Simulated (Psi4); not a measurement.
# NH3 (ammonia): wB97X-V/def2-TZVPPD

Aim: the vertical singlet–triplet gap of NH3 (ammonia) at wB97X-V/def2-TZVPPD, from 2 runs. 

Program for the calculation: Psi4 1.11.

2 further runs of the same task are left out: 2 set aside as unsound or not needed.

**Measured values to compare with.**

From NIST CCCBDB, for the gas: dipole moment 1.47 D.

The runs below are set against these values where they give the same quantity.

**1. The molecule**

The species is NH3 (4 atoms), meant as a singlet with charge 0. As SMILES, `N`. Geometry: relaxed at PBE0-D4/def2-TZVP.

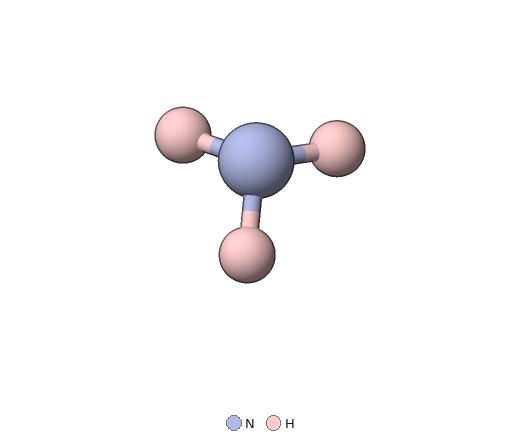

Viewed from a chosen angle; nitrogen light blue, hydrogen pink.

**2. A single-point energy at wB97X-V/def2-TZVPPD**

The input, run.py:

```python
import psi4

psi4.set_memory('2200 MB')
psi4.set_num_threads(1)
psi4.set_output_file('output.dat', False)

geom = psi4.geometry("""
0 1
N     -0.069910     0.249470     0.110930
H      0.490470    -0.301820     0.749180
H     -0.887480    -0.301940    -0.118910
H      0.466920     0.354280    -0.741200
units angstrom
symmetry c1
no_reorient
no_com
""")

psi4.set_options({
    'basis': 'def2-TZVPPD',
    'reference': 'rks',
    'puream': True,
    'e_convergence': 1e-09,
    'd_convergence': 1e-08,
    'scf_type': 'pk',
    'dft_radial_points': 99,
    'dft_spherical_points': 590,
})

energy_value, wavefunction = psi4.energy('wb97x-v', return_wfn=True)
print('E =', round(energy_value, 9))
for k, v in sorted(psi4.core.scalar_variables().items()):
    print(f'{k:45s} {v:18.10f}')
```

Command:

```console
python run.py
```

output.dat (excerpt; [...] marks lines left out):

```text
[...]
  Running in c1 symmetry.
[...]
  Nuclear repulsion =   11.949539011427511
[...]
  Multiplicity = 1
[...]
  Nalpha       = 5
  Nbeta        = 5
[...]
    Number of basis functions: 88
[...]
   @RKS iter   1:   -56.40836848368869   -3.35817e-01   7.03752e-03 ADIIS/DIIS
[...]
   @RKS iter  10:   -56.56394618202054   -3.23297e-12   1.32770e-09 DIIS
[...]
    Orbital Energies [Eh]
    ---------------------
    Doubly Occupied:
       1A    -14.386736     2A     -0.981785     3A     -0.571917
       4A     -0.571913     5A     -0.377478
[...]
  @RKS Final Energy:   -56.56394618202054
   => Energetics <=
    Nuclear Repulsion Energy =             11.9495390114275111
    One-Electron Energy =                 -99.6502984249053156
    Two-Electron Energy =                  36.5628766397652711
    DFT Exchange-Correlation Energy =      -5.4679050029084504
    Empirical Dispersion Energy =           0.0000000000000000
    VV10 Nonlocal Energy =                  0.0418415946004488
    Total Energy =                        -56.5639461820205440
[...]
 Multipole Moments:
 ------------------------------------------------------------------------------------
     Multipole            Electronic (a.u.)      Nuclear  (a.u.)        Total (a.u.)
 ------------------------------------------------------------------------------------
 L = 1.  Multiply by 2.5417464519 to convert [e a0] to [Debye]
 Dipole X            :          0.9431367           -0.7926645            0.1504722
 Dipole Y            :         -3.3655329            2.8285610           -0.5369719
 Dipole Z            :         -1.4965318            1.2577639           -0.2387679
 Magnitude           :                                                    0.6066224
[...]
```

The script printed:

```text
E = -56.563946182
CURRENT ENERGY                                    -56.5639461820
CURRENT REFERENCE ENERGY                          -56.5639461820
DD SOLVATION ENERGY                                 0.0000000000
DFT FUNCTIONAL TOTAL ENERGY                       -56.5639461820
DFT TOTAL ENERGY                                  -56.5639461820
DFT VV10 ENERGY                                     0.0418415946
DFT XC ENERGY                                      -5.4679050029
GRID ELECTRONS ALPHA                                4.9999999789
GRID ELECTRONS BETA                                 4.9999999789
GRID ELECTRONS TOTAL                                9.9999999579
NUCLEAR REPULSION ENERGY                           11.9495390114
ONE-ELECTRON ENERGY                               -99.6502984249
PCM POLARIZATION ENERGY                             0.0000000000
PE ENERGY                                           0.0000000000
SCF ITERATION ENERGY                              -56.5639461820
SCF ITERATIONS                                     10.0000000000
SCF TOTAL ENERGY                                  -56.5639461820
TWO-ELECTRON ENERGY                                36.5628766398
XC GRID RADIAL POINTS                              99.0000000000
XC GRID SPHERICAL POINTS                          590.0000000000
XC GRID TOTAL POINTS                           226523.0000000000
```

Run time: 81 s. Hardware: 1 thread of Intel Xeon at 2.50GHz (Skylake/Cascade Lake), shared host; peak memory 0.96 GiB.

**3. The triplet, same level**

The input, calc.in:

```
memory 2200 MB

molecule {
  0 3
  N     -0.069910     0.249470     0.110930
  H      0.490470    -0.301820     0.749180
  H     -0.887480    -0.301940    -0.118910
  H      0.466920     0.354280    -0.741200
  symmetry c1
  no_reorient
  no_com
}

set globals {
  reference uks
  puream true
  e_convergence 1e-09
  d_convergence 1e-08
  scf_type pk
  dft_radial_points 99
  dft_spherical_points 590
  maxiter 100
}

E, wfn = energy("wb97x-v/def2-TZVPPD", return_wfn=True)
print_variables()
```

Command:

```console
psi4 -i calc.in -o calc.out -n 1
```

calc.out (excerpt; [...] marks lines left out):

```text
[...]
  Running in c1 symmetry.
[...]
  Nuclear repulsion =   11.949539011427511
[...]
  Multiplicity = 3
[...]
  Nalpha       = 6
  Nbeta        = 4
[...]
    Number of basis functions: 88
[...]
   @UKS iter   1:   -56.28199179119617   -2.09440e-01   3.33134e-03 DIIS/ADIIS
[...]
   @UKS iter  11:   -56.32088380085873   -4.95533e-11   7.01940e-09 DIIS
[...]
   @S^2 Observed:                2.002008118E+00
[...]
    Orbital Energies [Eh]
    ---------------------
    Alpha Occupied:
       1A    -14.587690     2A     -1.157849     3A     -0.723008
       4A     -0.723004     5A     -0.615049     6A     -0.154641
    Alpha Virtual:
       7A      0.086941     8A      0.086942     9A      0.124994
      10A      0.166011    11A      0.166012    12A      0.195047
      13A      0.208530    14A      0.208531    15A      0.265891
      16A      0.315012    17A      0.315014    18A      0.340295
      19A      0.396468    20A      0.396468    21A      0.430260
      22A      0.472283    23A      0.472284    24A      0.574777
      25A      0.595871    26A      0.646911    27A      0.646915
[...]
  @UKS Final Energy:   -56.32088380085873
   => Energetics <=
    Nuclear Repulsion Energy =             11.9495390114275111
    One-Electron Energy =                 -97.9809096407542910
    Two-Electron Energy =                  35.0369788328906395
    DFT Exchange-Correlation Energy =      -5.3678639852842487
    Empirical Dispersion Energy =           0.0000000000000000
    VV10 Nonlocal Energy =                  0.0413719808616481
    Total Energy =                        -56.3208838008587307
[...]
 Multipole Moments:
 ------------------------------------------------------------------------------------
     Multipole            Electronic (a.u.)      Nuclear  (a.u.)        Total (a.u.)
 ------------------------------------------------------------------------------------
 L = 1.  Multiply by 2.5417464519 to convert [e a0] to [Debye]
 Dipole X            :          0.7221859           -0.7926645           -0.0704787
 Dipole Y            :         -2.5770939            2.8285610            0.2514670
 Dipole Z            :         -1.1459579            1.2577639            0.1118060
 Magnitude           :                                                    0.2840836
[...]
```

Wall time 97 s (1 thread of Intel Xeon at 2.50GHz (Skylake/Cascade Lake), shared host); peak memory 0.96 GiB.

**4. Outcome**

Level: wB97X-V/def2-TZVPPD.

| quantity | value |
| --- | --- |
| singlet: total energy | -56.56395 Eh |
| singlet: dipole moment | 1.54 D |
| singlet: HOMO energy | -10.27 eV |
| singlet: LUMO energy | 1.88 eV |
| singlet: HOMO–LUMO gap | 12.15 eV |
| triplet: total energy | -56.32088 Eh |
| triplet: dipole moment | 0.72 D |
| triplet: HOMO energy (highest over α and β) | -4.21 eV |
| triplet: ⟨S²⟩ | 2.002 |
| vertical energy of the triplet above the singlet | 6.614 eV |

In words: At this shape the triplet lies 6.61 eV (638 kJ/mol) above the singlet. At wB97X-V/def2-TZVPPD: Experiment gives 1.47 D for the dipole moment (NIST CCCBDB), so the computed value is 0.07 D (5 %) too high.
